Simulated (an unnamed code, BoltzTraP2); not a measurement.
# CsPbCl3: band edges, effective masses and transport

Aim: where do the bands of CsPbCl3 have their extrema, how heavy are electrons and holes, and what Seebeck coefficient follows?

Calculated with the unnamed code; DFT PBEsol, scalar-relativistic, plane waves, PAW.

## (1) The starting structure

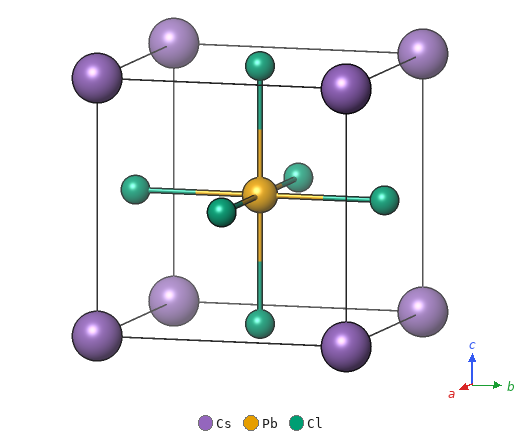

Start, viewed slightly off an axis; caesium purple, lead orange, chlorine teal. Some periodic images of atoms are drawn too.

## (2) A first look on a coarse mesh

A coarse mesh with broad smearing shows cheaply whether there is a gap and how far the cell is from rest. The later settings follow from it.

The input, input.yaml:

```yaml
crystal:
  lattice:
    - [5.605, 0.0, 0.0]
    - [0.0, 5.605, 0.0]
    - [0.0, 0.0, 5.605]
  atoms:
    - { symbol: Cs, position: [0.0, 0.0, 0.0] }
    - { symbol: Pb, position: [0.5, 0.5, 0.5] }
    - { symbol: Cl, position: [0.5, 0.5, 0.0] }
    - { symbol: Cl, position: [0.0, 0.5, 0.5] }
    - { symbol: Cl, position: [0.5, 0.0, 0.5] }
kpoints:
  mp_grid: { grid: [4, 4, 4] }
hamiltonian:
  xc: pbesol
scf:
  occupations: { method: gaussian, width: 0.05 }
output:
  forces: true
  stress: true
  eigenvalues: true
```

On the command line:

```bash
> dft run input.yaml --threads 4 --pin off --max-ram 9216MiB --backend cpu --events-out ev --progress --plain --runs-dir out
```

Numbers of over 12 decimals in the logs are rounded to 6 here.

What it wrote:

```text
Engine: dft, aarch64-unknown-linux-gnu
Pseudopotentials: kind: paw
Pseudopotential: Cs, paw, valence charge 9, recommended cutoff 420 eV (normal), Cs.paw
Pseudopotential: Pb, paw, valence charge 14, recommended cutoff 420 eV (normal), Pb.paw
Pseudopotential: Cl, paw, valence charge 7, recommended cutoff 420 eV (normal), Cl.paw
Functional definition: PBEsol
  exchange = pbesol_x
  correlation = pbesol_c
Crystal: 5 atoms, lattice volume = 176.087 Å³
Basis set: ecut = 420 eV, 3407 PW (Γ), exchange–correlation on 80×80×80 points (8 copies of the dense FFT grid, shifted against one another)
Bands: 27, of which v1, the nominal top of the filled ones, is band 22 counted from 1 (21 counted from 0)
Symmetry: 48 space group operations
Space group: Pm-3m (ITA 221), of the structure as read, at distance tolerance 5.6e-5 Å
k-points: 10 of 64
Non-local potential: Cs, projectors of the file, l = 0: 3, l = 1: 2, l = 2: 2, l = 3: 2
Non-local potential: Pb, projectors of the file, l = 0: 2, l = 1: 2, l = 2: 2, l = 3: 2
Non-local potential: Cl, projectors of the file, l = 0: 2, l = 1: 2, l = 2: 2
PAW form: soft (Blöchl's): semilocal exchange-correlation on the pseudo side does not see the compensation charge
PAW frozen core: Cs, regenerated for the run's functional, and the local potential with it (the file was generated under x = pbe(κ = 0.804, μ = 0.219515), c = pbe(β = 0.066725))
PAW frozen core: Pb, regenerated for the run's functional, and the local potential with it (the file was generated under x = pbe(κ = 0.804, μ = 0.219515), c = pbe(β = 0.066725))
PAW frozen core: Cl, regenerated for the run's functional, and the local potential with it (the file was generated under x = pbe(κ = 0.804, μ = 0.219515), c = pbe(β = 0.066725))
PAW one-centre angular grid: Cs, 194 points (default); XC on 64 Gauss nodes
PAW one-centre angular grid: Pb, 590 points (default); XC on 64 Gauss nodes
PAW one-centre angular grid: Cl, 110 points (default); XC on 64 Gauss nodes
Initial density: superposition of atomic densities (neutral atoms: chi_scale 0, normalization atom), corrected by the library's trained network
Initial wavefunctions: pseudopotential atomic-orbital guess
Functional: x = pbesol(κ = 0.804, μ = 0.123457), c = pbesol(β = 0.046)
SCF iter   1: F=—  HF=-20530.607542 eV  |F-HF|=—  |Δ(HF+E_count)|=         —  Δρ=2.90e-3  dr2=2.33e-2  ethr=1.77e-3  ⟨swp⟩=7.9  Hψ=1398  notcnv=0
preconditioner: auto → Resta (q_TF=auto, 2.165 Å⁻¹)  ε∞=2.9  [insulator: Δε(μ)=1.740 eV  Ē_g=13.110 eV  σ=0.050 eV  W_gap=1.00  n_scr=26 (ndim 8)  ℏωp=18.1 eV  f_vac=0.062  D(μ)=0.00/eV (n_scr^D=0)  ε∞_Penn≈2.9]
SCF iter   2: F=—  HF=-20530.599987 eV  |F-HF|=—  |Δ(HF+E_count)|=   7.56e-3  Δρ=9.94e-4  dr2=2.00e-3  ethr=5.29e-5  ⟨swp⟩=2.0  Hψ=470  notcnv=0  defer=2
SCF iter   3: F=—  HF=-20530.599684 eV  |F-HF|=—  |Δ(HF+E_count)|=   3.02e-4  Δρ=3.21e-4  dr2=1.48e-4  ethr=4.54e-6  ⟨swp⟩=2.2  Hψ=468  notcnv=0  defer=3
SCF iter   4: F=—  HF=-20530.599742 eV  |F-HF|=—  |Δ(HF+E_count)|=   5.78e-5  Δρ=8.86e-5  dr2=1.56e-5  ethr=3.35e-7  ⟨swp⟩=1.9  Hψ=458  notcnv=0  defer=3
SCF iter   5: F=—  HF=-20530.599755 eV  |F-HF|=—  |Δ(HF+E_count)|=   1.33e-5  Δρ=1.64e-5  dr2=5.06e-7  ethr=3.54e-8  ⟨swp⟩=2.0  Hψ=379  notcnv=0  defer=3
SCF iter   6: F=-20530.599756 eV  HF=-20530.599756 eV  |F-HF|=1.02e-8  |Δ(HF+E_count)|=   1.05e-6  Δρ=2.09e-6  dr2=1.23e-8  ethr=2.27e-10  ⟨swp⟩=10.8  Hψ=1395  notcnv=0
SCF 1 converged in 6 iterations: F = -20530.599756 eV  dr2 = 1.23e-8
  greatest PAW one-centre occupation: 0.983 electrons in one spin orbital (limit 2), on the Pb atom at site 1 (counted from 0), in its partial waves of l = 2
SCF converged after 6 iterations
Free energy (F): -20530.599756 eV
Harris-Foulkes:  -20530.599756 eV  (|F-HF|=1.02e-8)
Internal energy: -20530.599756 eV  (E = F + TS)
E sigma→0 (E₀):  -20530.599756 eV
Fermi energy:    4.919766 eV
--- Per-component energies (eV) ---
  E_band       = -237.579571
  E_kinetic    = 911.617585
  E_local      = -2669.505823  (includes V_loc(G=0)·N_el)
  E_nonlocal   = 470.254058
  E_hartree    = 1008.434574
  E_xc         = -710.523060
  E_vxc        = -623.741164  (∫ρ·V_xc dr)
  E_paw        = -17161.119685  (= ΣΔE_a)
  E_vpaw       = -343.074401  (= ΣTr[D̂ρ^β])
  E_aug_tail   = 0.000326  (compensation charges beyond the density's cutoff)
  E_ewald      = -2380.199303
  E_core_change = 0.441573  (= ΣΔE_core)
  E_smearing   = -0.000000  (= −TS)
  E_closure    = -0.000000  (closes the sum)
  Σ components = -20530.599756   (vs F -20530.599756, Δ=0.00e0)
--- Forces (eV/Å), atoms counted from 1 ---
  atom   1  Cs    -0.00000000     0.00000000     0.00000000
  atom   2  Pb     0.00000000     0.00000000     0.00000000
  atom   3  Cl    -0.00000000    -0.00000000    -0.00000000
  atom   4  Cl     0.00000000     0.00000000     0.00000000
  atom   5  Cl    -0.00000000     0.00000000    -0.00000000
  max |Σ_I F_I| component: 3.91e-29 eV/Å
--- Stress (GPa, compression-positive) ---
        0.278067      -0.000000       0.000000
       -0.000000       0.278067       0.000000
       -0.000000       0.000000       0.278067
  P = ⅓ Tr σ = 0.2781 GPa (2.781 kbar)
--- Band table (eV; the first three rows and the last of 10) ---
  k-point 0: bands = [... 18 lower, 1.3825, 1.4918, 1.4918, 1.4918, 7.2263, 8.2190, 8.2190, 9.1082, ... 1 higher]
  k-point 1: bands = [... 18 lower, 1.3312, 1.4356, 1.4356, 1.5830, 7.7420, 8.5516, 8.6320, 8.7716, ... 1 higher]
  k-point 2: bands = [... 18 lower, 1.2803, 1.3788, 1.3788, 2.3275, 6.9354, 8.6061, 9.1504, 9.2553, ... 1 higher]
  k-point 9: bands = [... 18 lower, 1.8193, 1.8193, 1.8193, 4.0232, 5.8179, 5.8179, 5.8179, 8.9923, ... 1 higher]
```

The job ended after 1.6 s (4 threads of Arm Neoverse V2, shared host; peak memory 0.48 GiB; 3.8 s of CPU time).

Reading the cycles: dr2 is the Hartree energy of the density residual (eV), the measure of convergence; HF is the Harris–Foulkes estimate of the energy, which meets the free energy F at convergence.

This step gave:

| Property | Result |
| --- | --- |
| free energy | -20530.5998 eV |
| pressure | 0.2781 GPa |
| energy per atom | -4106.1200 eV |
| volume per atom | 35.22 Å³ |
| VBM k | -0.5, -0.5, -0.5 |
| CBM k | -0.5, -0.5, -0.5 |
| gap on the ground-state mesh | 1.795 eV |
| direct gap on the ground-state mesh | 1.795 eV |

The cell starts near rest (0.3 GPa), and the mesh shows a gap of 1.79 eV.

## (3) The cell as tabulated

The cell keeps its given size, so that the results do not carry the functional's error in volume. Symmetry or small forces leave the ions in place.

input.yaml, the sections that differ from step 2:

```yaml
kpoints:
  mp_grid: { grid: [6, 6, 6] }
scf:
  occupations: { method: gaussian, width: 0.02 }
output:
  forces: true
  stress: true
  eigenvalues: true
  populations: true
  write_density: true
  write_potential: true
  elf: true
  volumetric_format: npy
# crystal, hamiltonian: as in step 2
```

What it wrote:

```text
[...]
Crystal: 5 atoms, lattice volume = 176.087 Å³
Basis set: ecut = 420 eV, 3407 PW (Γ), exchange–correlation on 80×80×80 points (8 copies of the dense FFT grid, shifted against one another)
Bands: 27, of which v1, the nominal top of the filled ones, is band 22 counted from 1 (21 counted from 0)
Symmetry: 48 space group operations
[...]
k-points: 20 of 216
[...]
SCF iter   1: F=—  HF=-20530.632431 eV  |F-HF|=—  |Δ(HF+E_count)|=         —  Δρ=3.14e-3  dr2=2.73e-2  ethr=1.77e-3  ⟨swp⟩=8.3  Hψ=2871  notcnv=0
[...]
SCF iter   6: F=-20530.623308 eV  HF=-20530.623308 eV  |F-HF|=9.31e-9  |Δ(HF+E_count)|=   1.11e-6  Δρ=1.89e-6  dr2=9.90e-9  ethr=2.27e-10  ⟨swp⟩=14.4  Hψ=4473  notcnv=0
SCF 1 converged in 6 iterations: F = -20530.623308 eV  dr2 = 9.90e-9
[...]
SCF converged after 6 iterations
Free energy (F): -20530.623308 eV
[...]
Internal energy: -20530.623308 eV  (E = F + TS)
E sigma→0 (E₀):  -20530.623308 eV
Fermi energy:    4.920995 eV
[...]
--- Stress (GPa, compression-positive) ---
        0.187195       0.000000       0.000000
        0.000000       0.187195       0.000000
        0.000000       0.000000       0.187195
  P = ⅓ Tr σ = 0.1872 GPa (1.872 kbar)
--- Band table (eV; the first three rows and the last of 20) ---
  k-point 0: bands = [... 18 lower, 1.3775, 1.4866, 1.4866, 1.4866, 7.2248, 8.2174, 8.2174, 9.1073, ... 1 higher]
  k-point 1: bands = [... 18 lower, 1.3520, 1.4585, 1.4585, 1.4944, 7.4866, 8.4021, 8.4146, 9.1919, ... 1 higher]
  k-point 2: bands = [... 18 lower, 1.3009, 1.4022, 1.4022, 1.8274, 7.6643, 8.3257, 8.8710, 8.9613, ... 1 higher]
  k-point 19: bands = [... 18 lower, 1.8140, 1.8140, 1.8140, 4.0212, 5.8210, 5.8210, 5.8210, 8.9913, ... 1 higher]
--- Löwdin populations: 5 sites ---
  site symbol       q [e]
     0     Cs      8.1974
     1     Pb     13.3075
     2     Cl      7.4504
     3     Cl      7.4504
     4     Cl      7.4504
  spilling = 0.003272 (of n_electrons = 44.000000)
```

Run time: 1.9 s. Hardware: 4 threads; peak memory 0.52 GiB; 6.9 s of CPU time.

Numbers from this step:

- free energy: -20530.6233 eV
- pressure: 0.1872 GPa
- energy per atom: -4106.1247 eV
- gap on the ground-state mesh: 1.800 eV
- direct gap on the ground-state mesh: 1.800 eV

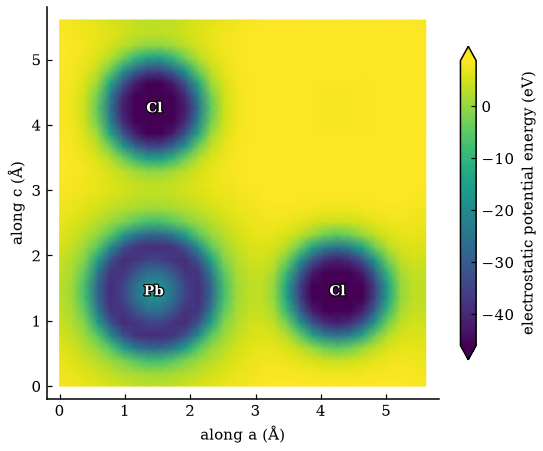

Electrostatic potential energy in the ac plane at fractional y = 0.500, with atoms of Pb and Cl within 0.2 Å of it. With pseudopotentials it is smooth inside the atoms' cores, unlike the true potential. The map starts off the cell's origin, so that atoms lie inside it.

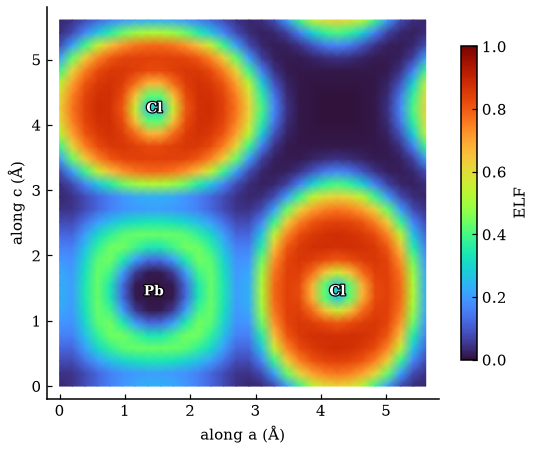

ELF in the ac plane at fractional y = 0.500, with atoms of Pb and Cl within 0.2 Å of it. It is the smooth field of the valence electrons, not physical close to the nuclei. The map starts off the cell's origin, so that atoms lie inside it.

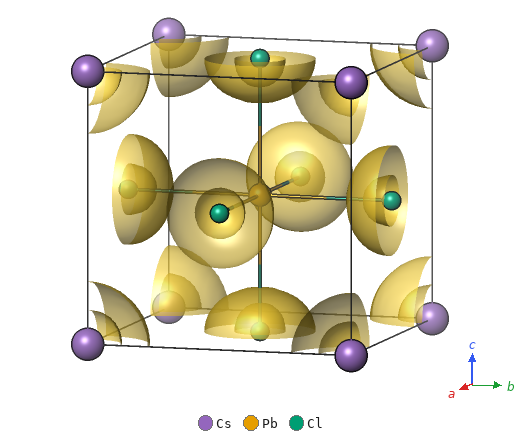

Surface of ELF = 0.82.

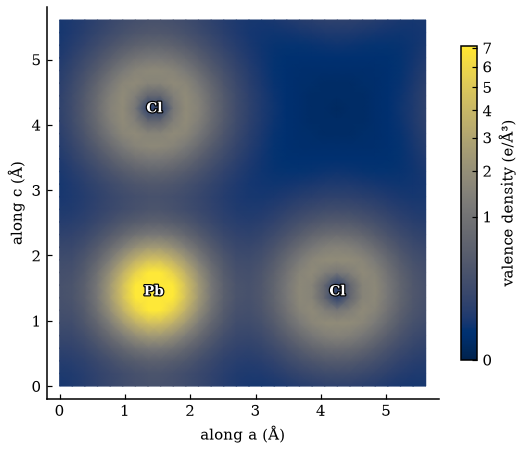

Valence density in the ac plane at fractional y = 0.500, with atoms of Pb and Cl within 0.2 Å of it. It is the smooth field of the valence electrons, not physical close to the nuclei. The map starts off the cell's origin, so that atoms lie inside it. The colour scale is stretched toward low values.

The run ends at a pressure of 0.19 GPa.

## (4) Band mesh and path

A mesh of 10×10×10 points at fixed density shows where the extrema lie and feeds the interpolation.

input.yaml, the sections that differ from step 3:

```yaml
kpoints:
  mp_grid: { grid: [6, 6, 6] }
  band_path:
    path:
      - [[0.0, 0.0, 0.0], [0.0, 0.5, 0.0], [0.5, 0.5, 0.0], [0.0, 0.0, 0.0], [0.5, 0.5, 0.5], [0.0, 0.5, 0.0]]
      - [[0.5, 0.5, 0.5], [0.5, 0.5, 0.0]]
    npoints: 8
scf:
  occupations: { method: gaussian, width: 0.01 }
  n_extra_bands: 11
output:
  eigenvalues: true
  boltztrap: { nscf_kmesh: [10, 10, 10] }
checkpoint:
  read: start.run
  write: ck
  compress: false
  write_wavefunctions: false
  write_every: 100000
# crystal, hamiltonian: as in step 3
```

What it wrote:

```text
Warning: checkpoint.read: basis.xc_grid differs: saved 2, current 1 (points along each axis for each point of the dense box; where the key is left out runs that use forces, runs that use the stress, dielectric runs by a finite field, finite-displacement phonons, runs of phonons.displacement_patterns under a GGA or a meta-GGA, phonons by method: dfpt, dielectric runs by the response, runs on support functions, runs on [...]
[...]
Crystal: 5 atoms, lattice volume = 176.087 Å³
Basis set: ecut = 420 eV, 3407 PW (Γ)
Bands: 33, of which v1, the nominal top of the filled ones, is band 22 counted from 1 (21 counted from 0)
Symmetry: 48 space group operations
[...]
k-points: 20 of 216
[...]
iter 1 solved again at ethr=3.58e-7 eV; its pass at ethr=3.10e-3 eV (dr2=1.57e-4 eV) is discarded
SCF iter   1: F=—  HF=-20530.623356 eV  |F-HF|=—  |Δ(HF+E_count)|=         —  Δρ=2.03e-6  dr2=8.40e-9  ethr=3.58e-7  ⟨swp⟩=4.8  Hψ=5547  notcnv=0
eigensolver tolerance schedule: the retry pair's looser diagonalisation over-reported the residual by 18737.36 of it (diagonalisation noise at an unbounded share of the residual, at the tolerance the schedule requests for it); recorded, not acted on — ethr = c·dr2/N_el stays at c = 1.0e-1
[...]
SCF iter   2: F=—  HF=-20530.623358 eV  |F-HF|=—  |Δ(HF+E_count)|=   2.37e-6  Δρ=1.14e-6  dr2=3.56e-9  ethr=1.91e-11  ⟨swp⟩=6.6  Hψ=2788  notcnv=0
SCF iter   3: F=-20530.623358 eV  HF=-20530.623358 eV  |F-HF|=1.42e-10  |Δ(HF+E_count)|=   6.04e-9  Δρ=3.65e-7  dr2=2.88e-10  ethr=8.10e-12  ⟨swp⟩=1.0  Hψ=1668  notcnv=0
SCF 1 converged in 3 iterations: F = -20530.623358 eV  dr2 = 2.88e-10
[...]
NSCF: frozen V_eff on 50 k-points
[...]
SCF converged after 3 iterations
Free energy (F): -20530.623358 eV
[...]
Internal energy: -20530.623358 eV  (E = F + TS)
E sigma→0 (E₀):  -20530.623358 eV
Fermi energy:    4.921037 eV
[...]
--- Band table (eV; the first three rows and the last of 20) ---
  k-point 0: bands = [... 18 lower, 1.3776, 1.4866, 1.4866, 1.4866, 7.2251, 8.2178, 8.2178, 9.1073, ... 7 higher]
  k-point 1: bands = [... 18 lower, 1.3520, 1.4585, 1.4585, 1.4944, 7.4868, 8.4025, 8.4150, 9.1918, ... 7 higher]
  k-point 2: bands = [... 18 lower, 1.3009, 1.4022, 1.4022, 1.8274, 7.6643, 8.3259, 8.8714, 8.9616, ... 7 higher]
  k-point 19: bands = [... 18 lower, 1.8140, 1.8140, 1.8140, 4.0212, 5.8210, 5.8210, 5.8210, 8.9912, ... 7 higher]
```

Wall time 5.6 s (4 threads); peak memory 0.5 GiB; 21 s of CPU time.

Numbers from this step:

```yaml
free_energy: -20530.6234 eV
```

Electronic bands along the path, in eV, zero at the Fermi level of the run; v1 is the highest filled band, c1 the lowest empty one:

```
    point     v4     v3     v2     v1    c1    c2    c3    c4
        Γ  -3.54  -3.43  -3.43  -3.43  2.30  3.30  3.30  4.19
        X  -3.65  -3.55  -3.55  -2.60  2.02  3.68  4.23  4.33
        M  -3.73  -3.67  -3.12  -1.72  1.50  1.50  3.92  4.40
        Γ  -3.54  -3.43  -3.43  -3.43  2.30  3.30  3.30  4.19
        R  -3.11  -3.11  -3.11  -0.90  0.90  0.90  0.90  4.07
        X  -3.65  -3.55  -3.55  -2.60  2.02  3.68  4.23  4.33
jump to R  -3.11  -3.11  -3.11  -0.90  0.90  0.90  0.90  4.07
        M  -3.73  -3.67  -3.12  -1.72  1.50  1.50  3.92  4.40
```

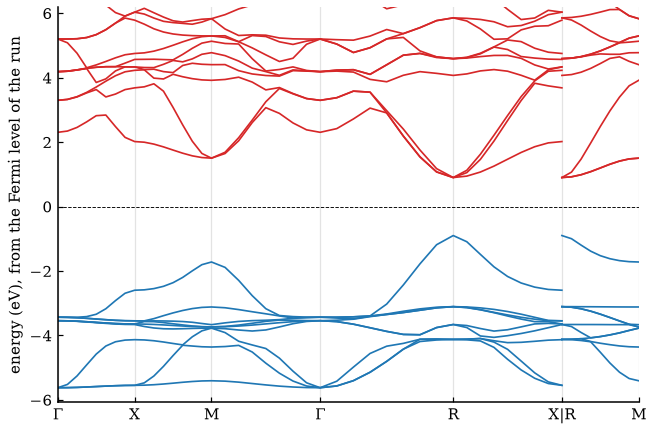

Electronic bands along the path; lines of filled and empty bands in two colours.

On this path the gap is direct, 1.80 eV, with the valence top at R and the conduction bottom at R.

## (5) Effective masses

The curvature is taken from levels at small steps around each extremum, in 13 directions and at two step lengths.

input.yaml, the sections that differ from step 4:

```yaml
kpoints:
  mp_grid: { grid: [6, 6, 6] }
output:
  eigenvalues: true
  eigenstates:
    kpoints:
      - [-0.5, -0.5, -0.5]
      - [-0.492863492, -0.5, -0.5]
      - [-0.5, -0.492863492, -0.5]
      - [-0.5, -0.5, -0.492863492]
      - [-0.494953727, -0.494953727, -0.5]
      - [-0.494953727, -0.505046273, -0.5]
      - [-0.494953727, -0.5, -0.494953727]
      - [-0.494953727, -0.5, -0.505046273]
      [... 98 more points cut here ...]
# crystal, hamiltonian, scf, checkpoint: as in step 4
```

What it wrote:

```text
[...]
Crystal: 5 atoms, lattice volume = 176.087 Å³
Basis set: ecut = 420 eV, 3407 PW (Γ)
Bands: 33, of which v1, the nominal top of the filled ones, is band 22 counted from 1 (21 counted from 0)
Symmetry: 48 space group operations
[...]
k-points: 20 of 216
[...]
SCF iter   3: F=-20530.623358 eV  HF=-20530.623358 eV  |F-HF|=1.42e-10  |Δ(HF+E_count)|=   6.04e-9  Δρ=3.65e-7  dr2=2.88e-10  ethr=8.10e-12  ⟨swp⟩=1.0  Hψ=1668  notcnv=0
SCF 1 converged in 3 iterations: F = -20530.623358 eV  dr2 = 2.88e-10
[...]
SCF converged after 3 iterations
Free energy (F): -20530.623358 eV
[...]
Internal energy: -20530.623358 eV  (E = F + TS)
E sigma→0 (E₀):  -20530.623358 eV
Fermi energy:    4.921037 eV
[...]
--- Band table (eV; the first three rows and the last of 20) ---
  k-point 0: bands = [... 18 lower, 1.3776, 1.4866, 1.4866, 1.4866, 7.2251, 8.2178, 8.2178, 9.1073, ... 7 higher]
  k-point 1: bands = [... 18 lower, 1.3520, 1.4585, 1.4585, 1.4944, 7.4868, 8.4025, 8.4150, 9.1918, ... 7 higher]
  k-point 2: bands = [... 18 lower, 1.3009, 1.4022, 1.4022, 1.8274, 7.6643, 8.3259, 8.8714, 8.9616, ... 7 higher]
  k-point 19: bands = [... 18 lower, 1.8140, 1.8140, 1.8140, 4.0212, 5.8210, 5.8210, 5.8210, 8.9912, ... 7 higher]
```

Elapsed: 7.2 s, on 4 threads; peak memory 0.59 GiB; 26 s of CPU time.

Numbers from this step:

```
gap                             : 1.800 eV
least direct gap at the extrema : 1.800 eV
```

Principal masses from central differences at 0.008 and 0.03 1/Å; none where several bands meet, where no mass tensor could be fitted or where the gap at the point is too small for a parabola. Band extrema:

```
      band  point    k1    k2    k3  valleys in the zone  degeneracy  E - E_VBM (eV)  direct gap there (eV)  m1 (m_e)  m2 (m_e)  m3 (m_e)  DOS mass of one valley (m_e)  conductivity mass (m_e)  non-parabolicity (1/eV)
conduction      R  -0.5  -0.5  -0.5                    1           3             1.8                    1.8         -         -         -                             -                        -                        -
   valence      R  -0.5  -0.5  -0.5                    1           1               0                    1.8      0.17      0.17      0.17                          0.17                     0.17                        -
```

Cartesian directions of the cell. Directional masses, by row:

```
      band  point  branch from the edge  offset from the edge (eV)  m along 100 (m_e)  m along 010 (m_e)  m along 001 (m_e)  m along 110 (m_e)  m along 101 (m_e)  m along 011 (m_e)  m along 111 (m_e)
conduction      R                     1                          0               0.82               0.82               0.82              0.819              0.819              0.819               0.31
conduction      R                     2                          0               0.82               0.82               0.82              0.236              0.236              0.236               0.31
conduction      R                     3                          0              0.103              0.103              0.103              0.149              0.149              0.149              0.175
   valence      R                     1                          0               0.17               0.17               0.17               0.17               0.17               0.17               0.17
```

The band alignment (eV, zero at the valence-band maximum):

```
              energy (eV)
conduction R         1.80
conduction R         1.80
conduction R         1.80
   valence R         0.00
```

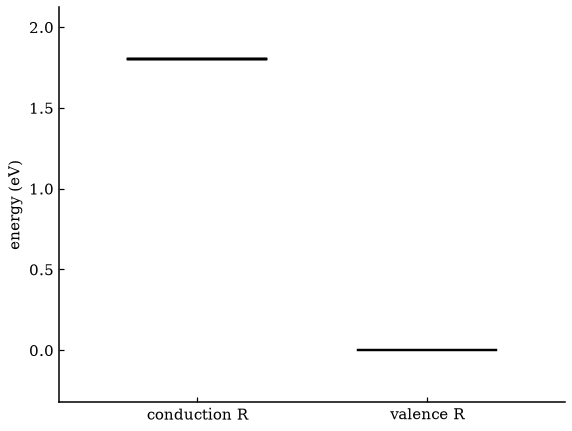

Band alignment.

The refined gap is 1.800 eV, within a few meV of the value on the ground-state mesh. Spin–orbit coupling is left out, and with these heavy atoms it can move the edges and change the masses.

(Continued in part 2 of 3.)

[Launcher and loader lines and one remark on files are left out of these logs.]

[Logs are printed without paths, hosts, clocks, repeated set-up lines and the standing remarks that a program may print on its own settings, such as how far it seeks lower states.]

[Hosts, paths, dates, database ids (printed as entryN), source tags and the programs' standing remarks are cut or masked in the printed files.]
